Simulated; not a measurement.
# Density of states and valence spectrum of ZnS

ZnS (space group P6₃mc, No. 186), a = 3.812 Å and c = 18.690 Å. Calculated with the r²SCAN functional (a plane-wave cutoff of 500 eV and 6 × 6 × 2 k-points); the density of states was taken on 12 × 12 × 2 k-points. Each shell's density of states is weighted with its atomic cross section and its angular factor (unpolarised light, analyser at 60°) and broadened (Gaussian of 0.2 eV, Lorentzian of 0.1 eV growing by 0.03 eV per eV of depth).

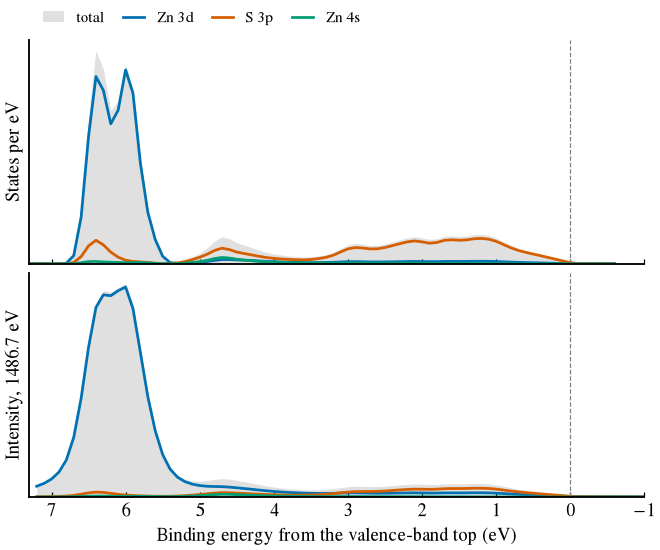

Of the filled states in the plot 62 % are Zn 3d, but they give 86 % of the intensity that these states yield at 1486.7 eV, since their cross section per electron is the larger one. In the plot the spectrum peaks at 1.3 eV (S 3p, 65 %) and 6.0 eV (Zn 3d, 98 %). Deeper filled states (mostly S 3s, near 13.1 eV) aren't shown.

Measured spectra hold satellites and a background too, and their peaks are shifted by self-energy effects. r²SCAN puts filled localised shells such as Zn 3d too high; measured ones lie deeper as a rule. ZnS normally takes another structure (F4̄3m).

The run (SCF, bands and DOS, r2SCAN, ZnS, 12 atoms, k-mesh 6×6×2, cutoff 500 eV, dense mesh 12×12×2) took 2.2 min on 4 threads of Arm Neoverse V2, shared host.
